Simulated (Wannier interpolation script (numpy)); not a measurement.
# NbN under strain: spin Hall conductivity

NbN (space group Fm3̄m, No. 225), a = 4.389 Å. The sum runs over 125 × 125 × 125 k-points of a Wannier model, built from a PBE run with spin–orbit coupling in Quantum ESPRESSO on 5 × 5 × 5 points, with Fermi occupations at 300 K. σ^z_xy is the flow along x of spin along z, driven by a field along y. Values are in (ħ/e) S/cm and double in the other common unit, ħ/2e. The other runs scale all edges of this cell.

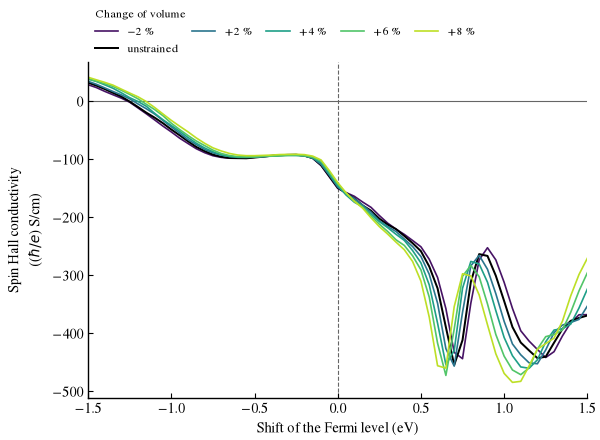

```
change of volume  cell volume (Å³)  spin Hall conductivity σ^z_xy at the Fermi level ((ħ/e) S/cm)
            −2 %             20.71                                                           −150
      unstrained             21.14                                                           −149
            +2 %             21.56                                                           −148
            +4 %             21.98                                                           −145
            +6 %             22.40                                                           −142
            +8 %             22.83                                                           −140
```

At the Fermi level the spin Hall conductivity σ^z_xy stays within −150 to −140 (ħ/e) S/cm over the series. Each curve has its own Fermi level as zero. The sums over the strained cells run over 120 × 120 × 120 or 125 × 125 × 125 points. Only the intrinsic part is computed, which comes from the bands of the perfect crystal; scattering at impurities adds to it in experiment.

Wall times in the study that this comes from, which may hold more runs than are used here (PBE, spin-orbit, NbN, 2 atoms, cutoff 966 eV), on shared hosts:

| program | run | k-mesh | hardware | runs | wall time |
| --- | --- | --- | --- | --- | --- |
| Quantum ESPRESSO's pw.x | SCF | 8×8×8 | 4 MPI ranks of Arm Neoverse V2 | 6 | 7.5 to 11 s each |
| Quantum ESPRESSO's pw.x | states at fixed density | 5×5×5 | 4 MPI ranks of Arm Neoverse V2 | 6 | 28 to 47 s each |
| Wannier interpolation script | sums over meshes up to 125×125×125 | 5×5×5 | 4 threads of Arm Neoverse V2 | 3 | 28 to 29 s each |
| Wannier interpolation script | sums over meshes up to 120×120×120 | 5×5×5 | 4 threads of Arm Neoverse V2 | 3 | 27 s each |

Each time is that of one step. Some steps read the files of earlier runs, which need not all be listed here.
